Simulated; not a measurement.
# AgCl: which phonons feel the volume

Chlorargyrite (AgCl, space group Fm3̄m, No. 225), a = 5.354 Å. Phonons computed with LDA from force constants that density-functional perturbation theory gave on 4 × 4 × 4 wavevectors.

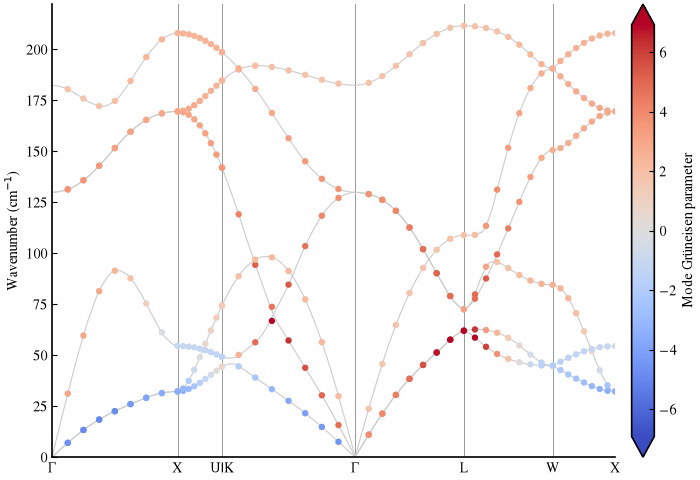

The Grüneisen parameter of a mode, −d ln ω / d ln V, tells how its frequency responds to a change of volume; here it comes from phonons at 98.5 and 101.5 % of the volume. Apart from Γ itself it runs on this path from −4.94 (between Γ and X, about 38 % of the way from Γ, 18.4 cm⁻¹) to 10.62 (at L, 62.0 cm⁻¹). 24 % of the points are negative: these modes stiffen as the crystal expands, and where they dominate, at low temperature, they can make it contract on heating.

The run (DFPT phonons, LDA, AgCl, 2 atoms, k-mesh 8×8×8, cutoff 420 eV, q-mesh 4×4×4) took 61 s on 4 threads of Intel Xeon Platinum 8488C (Sapphire Rapids), shared host.
